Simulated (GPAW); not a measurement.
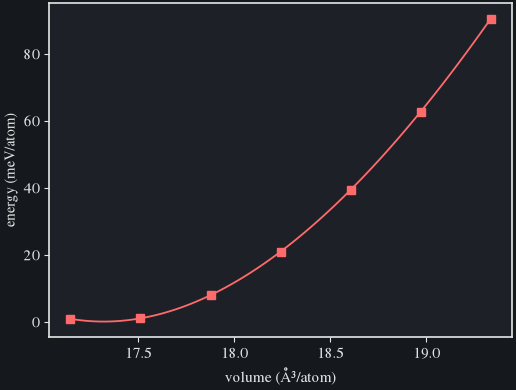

The plot gives the computed energy against volume for Hf₂AlSi, space group Amm2 (No. 38).

Structure:
```cif
data_structure
_symmetry_space_group_name_H-M 'P 1'
_symmetry_Int_Tables_number 1
_cell_length_a 3.8277
_cell_length_b 5.3853
_cell_length_c 5.3853
_cell_angle_alpha 41.094
_cell_angle_beta 90.000
_cell_angle_gamma 90.000
_cell_volume 72.96
loop_
_atom_site_label
_atom_site_type_symbol
_atom_site_fract_x
_atom_site_fract_y
_atom_site_fract_z
_atom_site_occupancy
Hf1 Hf 0.00000 0.14667 0.14667 1
Hf2 Hf 0.50000 0.85382 0.85382 1
Si1 Si 0.00000 0.42117 0.42117 1
Al1 Al 0.50000 0.57834 0.57834 1
```

Method: PAW DFT in plane waves, on a grid or in atomic orbitals, no spin polarisation; energies at scaled volumes of the given cell, shape and fractions fixed, counted from the fit's minimum, third-order Birch-Murnaghan fit (GPAW 26.7.0). Level: LDA.

k mesh 5×5×5; occupations Fermi–Dirac; smearing width 0.05 eV; potentials GPAW PAW data sets (gpaw data 1.2.1); wave cutoff 600 eV; program settings basis pw.

From this curve and the settings, what does the calculation give for the pressure at the same points?

The pressure falls from 1.53 GPa at volume 17.15 Å³/atom to −13.09 GPa at 19.34 Å³/atom, and changes sign near 17.32 Å³/atom.

| volume (Å³/atom) | pressure (GPa) |
| --- | --- |
| 17.15 | 1.53 |
| 17.51 | −1.61 |
| 17.88 | −4.42 |
| 18.24 | −6.95 |
| 18.61 | −9.22 |
| 18.97 | −11.26 |
| 19.34 | −13.09 |

Keep in mind: coarse k mesh; shape and atomic fractions are frozen while scaling, which makes layered, chain and framework solids too stiff.

The LDA equation of state behind this (4 atoms in its input) took 6.7 min of wall time on one thread of Arm Neoverse V1. The host was shared, so the time is rough.
